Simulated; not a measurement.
## ZnIn2S4 (Fd-3m): how G0W0 depends on its starting point

Aim: G0W0 for ZnIn2S4 (Fd-3m) on several starting functionals, at one mesh, band count and screening cutoff.

Main program and level: unnamed code; G0W0 on several functionals, plane waves, PAW.

In doubt: masses and optical values from hybrid runs of this build are listed as unsure (steps 3, 4), which bears on the screening that GW takes from such a start.

## Step 1: Set-up

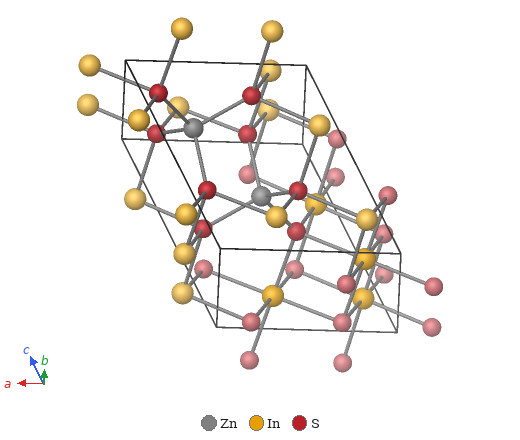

The starting structure, seen from a free direction (zinc grey, indium orange, sulfur red). Some periodic images of atoms are drawn too.

Geometry: measured cell, ions relaxed with LDA. The runs that relaxed it are not among those shown.

## Step 2: G0W0 on LDA

Now the one-shot GW correction: screening in the RPA, then the self-energy of the levels asked for. This step takes hard PAW files.

This step: G0W0 on LDA, plane waves, PAW.

Contents of input.yaml:

```yaml
crystal:
  lattice:
    - [0.0, 5.295, 5.295]
    - [5.295, 0.0, 5.295]
    - [5.295, 5.295, 0.0]
  atoms:
    - { symbol: Zn, position: [0.5, 0.5, 0.5] }
    - { symbol: Zn, position: [0.75, 0.75, 0.75] }
    - { symbol: In, position: [0.125, 0.125, 0.125] }
    - { symbol: In, position: [0.625, 0.125, 0.125] }
    - { symbol: In, position: [0.125, 0.125, 0.625] }
    - { symbol: In, position: [0.125, 0.625, 0.125] }
    - { symbol: S, position: [0.3710358026, 0.3710358026, 0.3710358026] }
    - { symbol: S, position: [0.3631074078, 0.8789641974, 0.8789641974] }
    - { symbol: S, position: [0.3710358026, 0.3710358026, 0.8868925922] }
    - { symbol: S, position: [0.8789641974, 0.3631074078, 0.8789641974] }
    - { symbol: S, position: [0.8868925922, 0.3710358026, 0.3710358026] }
    - { symbol: S, position: [0.8789641974, 0.8789641974, 0.8789641974] }
    - { symbol: S, position: [0.3710358026, 0.8868925922, 0.3710358026] }
    - { symbol: S, position: [0.8789641974, 0.8789641974, 0.3631074078] }
kpoints:
  mp_grid: { grid: [4, 4, 4] }
hamiltonian:
  xc: lda
  pseudopotentials: { kind: paw, source: dft }
scf:
  occupations: { method: fixed }
gw:
  n_empty_bands: 1494
  ecut_chi: 170.0
  qp_bands: [v4, c4]
  qp_kpoints: band_edges
  screening: { model: contour_deformation }
```

Launch:

```
dft run input.yaml --threads 16 --pin off --max-ram 82944MiB --backend cuda --events-out ev --progress --plain --runs-dir out --devices 1 --max-vram 78GiB
```

Numbers of over 12 decimals in the logs are rounded to 6 here.

The program printed:

```text
GPUs: using 1 of 1 available (devices: 1).
Engine: dft, aarch64-unknown-linux-gnu
Pseudopotentials: kind: paw
Pseudopotential: Zn, paw, valence charge 20, recommended cutoff 660 eV (normal), Zn.paw
Pseudopotential: In, paw, valence charge 21, recommended cutoff 710 eV (normal), In.paw
Pseudopotential: S, paw, valence charge 6, recommended cutoff 510 eV (normal), S.paw
Functional definition: SPW92
  exchange = slater_x
  correlation = pw_c
[...]
Crystal: 14 atoms, lattice volume = 296.912 Å³
Basis set: ecut = 710 eV, 12675 PW (Γ)
Bands: 104, of which v1, the nominal top of the filled ones, is band 86 counted from 1 (85 counted from 0)
Symmetry: 48 space group operations
Space group: Fd-3m (ITA 227), of the structure as read, at distance tolerance 6.7e-5 Å
k-points: 8 of 64
Non-local potential: Zn, projectors of the file, l = 0: 3, l = 1: 3, l = 2: 3, l = 3: 1
Non-local potential: In, projectors of the file, l = 0: 3, l = 1: 3, l = 2: 2, l = 3: 2
Non-local potential: S, projectors of the file, l = 0: 2, l = 1: 2, l = 2: 2
PAW form: soft (Blöchl's): semilocal exchange-correlation on the pseudo side does not see the compensation charge
PAW frozen core: Zn, regenerated for the run's functional, and the local potential with it (the file was generated under x = pbe(κ = 0.804, μ = 0.219515), c = pbe(β = 0.066725))
PAW frozen core: In, regenerated for the run's functional, and the local potential with it (the file was generated under x = pbe(κ = 0.804, μ = 0.219515), c = pbe(β = 0.066725))
PAW frozen core: S, regenerated for the run's functional, and the local potential with it (the file was generated under x = pbe(κ = 0.804, μ = 0.219515), c = pbe(β = 0.066725))
PAW one-centre angular grid: Zn, 590 points (default); XC on 64 Gauss nodes
PAW one-centre angular grid: In, 590 points (default); XC on 64 Gauss nodes
PAW one-centre angular grid: S, 110 points (default); XC on 64 Gauss nodes
Initial density: superposition of atomic densities (chi_scale 0.1, normalization cell, long waves kept (reshape's long-wave potential 0.01 eV rms))
Initial wavefunctions: pseudopotential atomic-orbital guess
[...]
Functional: x = slater, c = lda
SCF iter   1: F=—  HF=-57092.507985 eV  |F-HF|=—  |Δ(HF+E_count)|=         —  Δρ=4.17e-2  dr2=3.20e0  ethr=3.10e-3  ⟨swp⟩=5.0  Hψ=2603  notcnv=0  defer=106
preconditioner: auto → Resta (q_TF=auto, 2.491 Å⁻¹)  ε∞=4.2  [insulator: Δε(μ)=1.178 eV  Ē_g=13.416 eV  n_scr=64 (ndim 8)  ℏωp=24.0 eV  f_vac=0.024  ε∞_Penn≈4.2]
SCF iter   2: F=—  HF=-57091.717634 eV  |F-HF|=—  |Δ(HF+E_count)|=   7.90e-1  Δρ=1.77e-2  dr2=5.68e-1  ethr=1.86e-3  ⟨swp⟩=3.0  Hψ=1660  notcnv=0  defer=114
SCF iter   3: F=—  HF=-57091.573590 eV  |F-HF|=—  |Δ(HF+E_count)|=   1.44e-1  Δρ=1.02e-2  dr2=2.23e-1  ethr=3.31e-4  ⟨swp⟩=2.9  Hψ=1687  notcnv=0  defer=123
SCF iter   4: F=—  HF=-57091.523775 eV  |F-HF|=—  |Δ(HF+E_count)|=   4.98e-2  Δρ=2.84e-3  dr2=1.73e-2  ethr=1.30e-4  ⟨swp⟩=2.0  Hψ=1023  notcnv=0  defer=123
SCF iter   5: F=—  HF=-57091.522375 eV  |F-HF|=—  |Δ(HF+E_count)|=   1.40e-3  Δρ=6.01e-4  dr2=1.30e-3  ethr=1.00e-5  ⟨swp⟩=2.0  Hψ=1621  notcnv=0  defer=123
SCF iter   6: F=—  HF=-57091.522565 eV  |F-HF|=—  |Δ(HF+E_count)|=   1.89e-4  Δρ=1.47e-4  dr2=7.05e-5  ethr=7.53e-7  ⟨swp⟩=2.0  Hψ=829  notcnv=0  defer=121
SCF iter   7: F=—  HF=-57091.522596 eV  |F-HF|=—  |Δ(HF+E_count)|=   3.12e-5  Δρ=6.37e-5  dr2=1.01e-5  ethr=4.10e-8  ⟨swp⟩=2.0  Hψ=1229  notcnv=0  defer=107
SCF iter   8: F=—  HF=-57091.522596 eV  |F-HF|=—  |Δ(HF+E_count)|=   5.18e-7  Δρ=7.84e-6  dr2=3.26e-7  ethr=5.89e-9  ⟨swp⟩=2.0  Hψ=1060  notcnv=0  defer=107
SCF iter   9: F=-57091.522596 eV  HF=-57091.522596 eV  |F-HF|=2.61e-8  |Δ(HF+E_count)|=   1.14e-7  Δρ=4.75e-6  dr2=5.67e-8  ethr=5.81e-11  ⟨swp⟩=14.1  Hψ=3982  notcnv=0
SCF 1 converged in 9 iterations: F = -57091.522596 eV  dr2 = 5.67e-8
  greatest PAW one-centre occupation: 0.999 electrons in one spin orbital (limit 2), on the Zn atom at site 1 (counted from 0), in its partial waves of l = 0
[...]
NSCF: frozen V_eff on 8 k-points
[...]
SCF converged after 9 iterations
[...]
0    90      8.9890   -10.0682    -3.5298   -13.9963  0.7868     9.3891     9.3873  root
     1    83      7.0303   -18.9474     2.0063   -16.3705  0.7448     6.4533     6.4597  root
     1    84      7.1619   -18.5505     1.9883   -15.9857  0.7420     6.5787     6.5854  root
     1    85      7.3973   -19.3349     1.9496   -16.8195  0.7453     6.8256     6.8315  root
     1    86      7.3973   -19.3349     1.9496   -16.8195  0.7453     6.8256     6.8315  root
     1    87      9.3486   -10.1594    -3.7729   -14.3881  0.7846     9.8068     9.8043  root
     1    88      9.5515   -10.0692    -3.7686   -14.2744  0.7828     9.9905     9.9881  root
     1    89      9.5515   -10.0692    -3.7686   -14.2744  0.7828     9.9905     9.9881  root
     1    90      9.8109   -11.7296    -3.8049   -15.9926  0.7797    10.2716    10.2690  root
     2    83      6.9811   -19.1597     2.0514   -16.5334  0.7449     6.3997     6.4062  root
     2    84      6.9811   -19.1597     2.0514   -16.5334  0.7449     6.3997     6.4062  root
     2    85      7.4231   -19.4182     1.9423   -16.9119  0.7458     6.8533     6.8591  root
     2    86      7.4231   -19.4182     1.9423   -16.9119  0.7458     6.8533     6.8591  root
     2    87      9.8376   -10.2830    -4.0415   -14.8419  0.7795    10.3587    10.3550  root
     2    88     10.2423   -10.4304    -4.1005   -15.0318  0.7746    10.7471    10.7432  root
     2    89     10.2423   -10.4304    -4.1005   -15.0318  0.7746    10.7471    10.7432  root
     2    90     10.5694    -8.9892    -4.2241   -13.7200  0.7850    11.0799    11.0760  root
     3    83      6.9772   -19.0343     2.0090   -16.4534  0.7452     6.3987     6.4053  root
     3    84      6.9772   -19.0343     2.0090   -16.4534  0.7452     6.3987     6.4053  root
     3    85      7.3288   -18.8537     1.9538   -16.3266  0.7436     6.7493     6.7556  root
     3    86      7.3305   -19.3094     2.0008   -16.7357  0.7439     6.7514     6.7576  root
     3    87      9.4654    -9.8759    -3.7983   -14.1272  0.7856     9.9210     9.9185  root
     3    88      9.9053   -10.3820    -3.8589   -14.6864  0.7784    10.3535    10.3508  root
     3    89      9.9053   -10.3820    -3.8589   -14.6864  0.7784    10.3535    10.3508  root
[...]
7    83      6.6033   -18.7201     2.1495   -15.9996  0.7394     6.0248     6.0323  root
     7    84      6.6033   -18.7201     2.1495   -15.9996  0.7394     6.0248     6.0323  root
     7    85      7.1806   -19.1220     2.0162   -16.5330  0.7439     6.6014     6.6078  root
     7    86      7.1806   -19.1220     2.0162   -16.5330  0.7439     6.6014     6.6078  root
     7    87     10.7420   -10.9303    -4.2657   -15.7155  0.7649    11.2662    11.2614  root
     7    88     10.7420   -10.9303    -4.2657   -15.7155  0.7649    11.2662    11.2614  root
     7    89     10.9149   -11.4359    -4.3196   -16.2961  0.7662    11.4609    11.4555  root
     7    90     10.9149   -11.4359    -4.3196   -16.2961  0.7662    11.4609    11.4555  root
```

Run time: 92 s. Hardware: 1 × NVIDIA GB200 (shared by 2 runs) with 16 threads of Arm Neoverse V2, shared host; peak memory 8.3 GiB.

This step gave:

* bands summed: 1580
* RPA ε∞ on this mesh (eigenvalues): 7.858, 7.858, 7.858
* plane waves in the screening matrix: 1459
* q-points in the mesh: 64
* G0W0 gap on the mesh: 2.192 eV
* k of the valence top: 0, 0.25, -0.25
* k of the conduction bottom: 0, 0, 0
* starting gap on the mesh: 1.113 eV
* Z at the valence top: 0.7465
* Z at the conduction bottom: 0.7899
* least direct G0W0 gap on the computed points: 2.308 eV

The gap on the mesh goes from 1.11 eV to 2.19 eV, a correction of +1.08 eV. Between the two edge states, bare exchange in place of the xc potential would open the gap by 6.79 eV, and correlation takes back 5.72 eV.

## Step 3: G0W0 on HSE06

The same correction from a different start measures what one shot leaves open.

This step: G0W0 on HSE06, plane waves, PAW.

Edit input.yaml of step 2 so:

```diff
@@ -23,3 +23,3 @@
 hamiltonian:
-  xc: lda
+  xc: hse06
   pseudopotentials: { kind: paw, source: dft }
```

The program printed:

```text
GPUs: using 1 of 1 available (devices: 1).
[...]
davidson cushion auto → on  (no smearing: the cushion is to keep the highest requested band from converging to the state above it; pin scf.eigensolver.cushion to override)
[...]
Crystal: 14 atoms, lattice volume = 296.912 Å³
Basis set: ecut = 710 eV, 12675 PW (Γ)
Bands: 104, of which v1, the nominal top of the filled ones, is band 86 counted from 1 (85 counted from 0)
[... 1 set-up line as in the run before ...]
[...]
k-points: 8 of 64
[...]
SCF iter   1: F=—  HF=-58060.538285 eV  |F-HF|=—  |Δ(HF+E_count)|=         —  Δρ=4.73e-2  dr2=3.99e0  ethr=1.00e-1  ⟨swp⟩=6.0  Hψ=2411  notcnv=0
[...]
SCF iter   2: F=—  HF=-58060.116796 eV  |F-HF|=—  |Δ(HF+E_count)|=   4.21e-1  Δρ=2.54e-2  dr2=8.02e-1  ethr=2.32e-3  ⟨swp⟩=6.5  Hψ=2737  notcnv=0
[...]
SCF iter   7: F=-58059.887280 eV  HF=-58059.887282 eV  |F-HF|=2.09e-6  |Δ(HF+E_count)|=   1.04e-4  Δρ=1.15e-4  dr2=1.90e-5  ethr=1.39e-7  ⟨swp⟩=4.0  Hψ=2355  notcnv=0
SCF 1 stopped early in 7 iterations: F = -58059.887280 eV  dr2 = 1.90e-5
[...]
Exchange kernel: α = 0.2500, screened, ω = 0.2079 Å⁻¹, Wigner–Seitz truncation, v(0) = 1046.9267 eV·Å³, q-mesh 4×4×4, nearest image of the exchange supercell L = 29.95 Å, pair-density grid 40×40×40, without the augmentation charges, whose exchange is taken in its separable form by FFT convolution over the k-point mesh (sized by the pseudopotential files, 54×54×54 at the most), smooth part of the exact exchange by density-matrix convolution in up to 28.27 GiB of GPU memory as planned if the GPU has room (build and FFT work areas not counted)
Frozen-core exchange: fock
[...]
hybrid outer 1: dexx = +6.623e-2 eV, tail = 1.57e-4 eV
[...]
SCF 3 converged in 4 iterations: F = -58080.722384 eV  dr2 = 6.49e-9
hybrid outer 2: dexx = +1.950e-6 eV, tail = 3.55e-8 eV, Δε = 1.07e-2 eV (about 2.25e-4 eV left of the loop's levels)
[...]
0    90      9.7321    -9.1851    -3.5321   -12.7568  0.8205     9.7717     9.7716  root
     1    83      6.6265   -18.9258     1.8669   -16.7107  0.7821     6.2770     6.2783  root
     1    84      6.7534   -18.6222     1.8538   -16.4170  0.7802     6.4006     6.4020  root
     1    85      6.9955   -19.2541     1.8160   -17.1022  0.7826     6.6585     6.6597  root
     1    86      6.9955   -19.2541     1.8160   -17.1022  0.7826     6.6585     6.6597  root
     1    87     10.1618    -9.4169    -3.7126   -13.1879  0.8177    10.2202    10.2202  root
     1    88     10.3289    -9.3658    -3.6906   -13.1125  0.8166    10.3850    10.3849  root
     1    89     10.3289    -9.3658    -3.6906   -13.1125  0.8166    10.3850    10.3849  root
[...]
7    87     11.6090   -10.3395    -4.0907   -14.5445  0.8024    11.7233    11.7232  root
     7    88     11.6090   -10.3395    -4.0907   -14.5445  0.8024    11.7233    11.7232  root
     7    89     11.8277   -10.8015    -4.1659   -15.0737  0.8026    11.9340    11.9339  root
     7    90     11.8277   -10.8015    -4.1659   -15.0737  0.8026    11.9340    11.9339  root
```

Wall time 5.9 min (1 × NVIDIA GB200 (shared by 2 runs) with 16 threads); peak memory 10 GiB; 14 min of CPU time.

Numbers from this step:

```yaml
bands_summed: 1580
rpa_eps_infinity_on_this_mesh_eigenvalues: 5.387, 5.387, 5.387
plane_waves_in_the_screening_matrix: 1459
q_points_in_the_mesh: 64
g0w0_gap_on_the_mesh: 2.844 eV
k_of_the_valence_top: 0, 0.25, -0.25
k_of_the_conduction_bottom: 0, 0, 0
starting_gap_on_the_mesh: 2.471 eV
z_at_the_valence_top: 0.7835
z_at_the_conduction_bottom: 0.8199
least_direct_g0w0_gap_on_the_computed_points: 2.969 eV
```

Against the run with 4×4×4 mesh, 1494 empty bands, screening to 170 eV, hard PAW files on LDA, the gap moves by +0.65 eV, while the start moved by +1.36 eV.

## Step 4: G0W0 on PBE0

This step: G0W0 on PBE0, plane waves, PAW.

Edit input.yaml of step 3 so:

```diff
@@ -23,3 +23,3 @@
 hamiltonian:
-  xc: hse06
+  xc: pbe0
   pseudopotentials: { kind: paw, source: dft }
```

The program printed:

```text
GPUs: using 1 of 1 available (devices: 1).
[...]
Crystal: 14 atoms, lattice volume = 296.912 Å³
Basis set: ecut = 710 eV, 12675 PW (Γ)
Bands: 104, of which v1, the nominal top of the filled ones, is band 86 counted from 1 (85 counted from 0)
[... 1 set-up line as in the run before ...]
[...]
k-points: 8 of 64
[...]
1    87     10.4887    -9.4088    -3.6451   -12.8648  0.8290    10.2998    10.2995  root
     1    88     10.6650    -9.3294    -3.6177   -12.7461  0.8281    10.4643    10.4640  root
     1    89     10.6650    -9.3294    -3.6177   -12.7461  0.8281    10.4643    10.4640  root
[...]
7    87     11.9700   -10.3064    -4.0022   -14.1568  0.8151    11.8184    11.8181  root
     7    88     11.9700   -10.3064    -4.0022   -14.1568  0.8151    11.8184    11.8181  root
     7    89     12.1847   -10.7785    -4.0764   -14.7011  0.8152    12.0310    12.0308  root
     7    90     12.1847   -10.7785    -4.0764   -14.7011  0.8152    12.0310    12.0308  root
```

Wall time 5.9 min (1 × NVIDIA GB200 (shared by 2 runs) with 16 threads); peak memory 10 GiB; 14 min of CPU time.

This step gave:

* bands summed: 1580
* RPA ε∞ on this mesh (eigenvalues): 4.930, 4.930, 4.930
* plane waves in the screening matrix: 1459
* G0W0 gap on the mesh: 3.022 eV
* k of the valence top: 0, 0.25, -0.25
* k of the conduction bottom: 0, 0, 0
* starting gap on the mesh: 3.121 eV
* least direct G0W0 gap on the computed points: 3.151 eV

Against the run with 4×4×4 mesh, 1494 empty bands, screening to 170 eV, hard PAW files on HSE06, the gap moves by +0.18 eV, while the start moved by +0.65 eV.

## Step 5: Side by side

All on the 4×4×4 mesh with 1494 empty bands and screening to 170 eV. Times are wall times on 1 × NVIDIA GB200 (shared by 2 runs) with 16 threads of Arm Neoverse V2, shared host, good to a factor of about two.

```csv
start,starting gap (eV),shift (eV),G0W0 gap (eV),RPA ε∞ (harmonic mean),"Z (valence, conduction)",time
LDA,1.11,+1.08,2.19,7.86,"0.75, 0.79",92 s
HSE06,2.47,+0.37,2.84,5.39,"0.78, 0.82",5.9 min
PBE0,3.12,−0.10,3.02,4.93,"0.80, 0.83",5.9 min
```

How the two edges are built up, in eV (the quasiparticle level is the starting level plus Σx plus Σc less Vxc):

```
  run               edge  start      Σx     Σc     Vxc     Z    QP
  LDA        valence top   7.46  -19.45   1.92  -16.97  0.75  6.90
  LDA  conduction bottom   8.57  -11.58  -3.79  -15.89  0.79  9.09
HSE06        valence top   7.07  -19.35   1.79  -17.22  0.78  6.73
HSE06  conduction bottom   9.54  -10.76  -3.81  -14.61  0.82  9.57
 PBE0        valence top   6.70  -19.37   1.70  -17.60  0.80  6.63
 PBE0  conduction bottom   9.82  -10.75  -3.75  -14.33  0.83  9.65
```

For a hybrid start, Vxc holds its share of exact exchange.

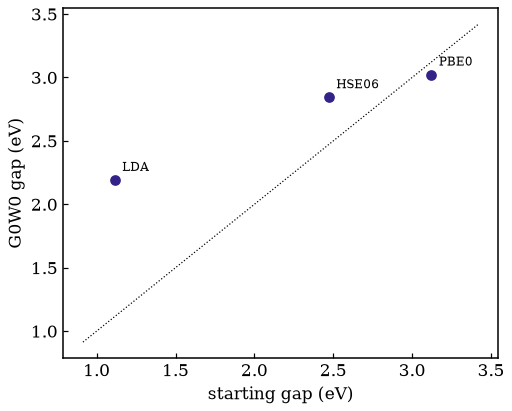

G0W0 gap against starting gap; on the dotted line the correction would vanish.

## Step 6: Outcome

```json
{
  "G0W0@LDA": "2.19 eV (start 1.11 eV)",
  "G0W0@HSE06": "2.84 eV (start 2.47 eV)",
  "G0W0@PBE0": "3.02 eV (start 3.12 eV)",
  "known limits": "not at the basis limit; no spin-orbit coupling"
}
```

The starting gaps span 2.01 eV and the G0W0 gaps 0.83 eV. Between LDA and PBE0, 0.83 eV of the 2.01 eV survives, 41 %. PBE0 screens less than LDA (ε∞ 4.93 against 7.86). Of the 0.83 eV by which its G0W0 gap is higher, the correlation part gives +0.26 eV, and exchange with the one-particle terms, which follow the orbitals, +0.57 eV. On PBE0 the correction is negative: that start lies above its own G0W0 value. The smallest correction, −0.10 eV, is on PBE0, the start nearest to reproducing itself. Bands and cutoff are finite, so the gap is not at the basis limit. The miss can reach some tenths of an eV and take either sign; the mesh is an error of its own. The many-body steps are scalar-relativistic: spin-orbit coupling is not in them.

[Paths, hosts, dates, memory and timing lines, banners, echoed tables and standing remarks are left out of the program output.]

[Logs are printed without paths, hosts, clocks, repeated set-up lines and the standing remarks that a program may print on its own settings, such as how far it seeks lower states.]

[Runs of the session that timed out or met a known fault of the program may be left out.]

[Cells called generated may have been cut or substituted from an entry of the Crystallography Open Database or the Materials Project.]

[Hosts, paths, dates, database ids (printed as entryN), source tags and the programs' standing remarks are cut or masked in the printed files.]
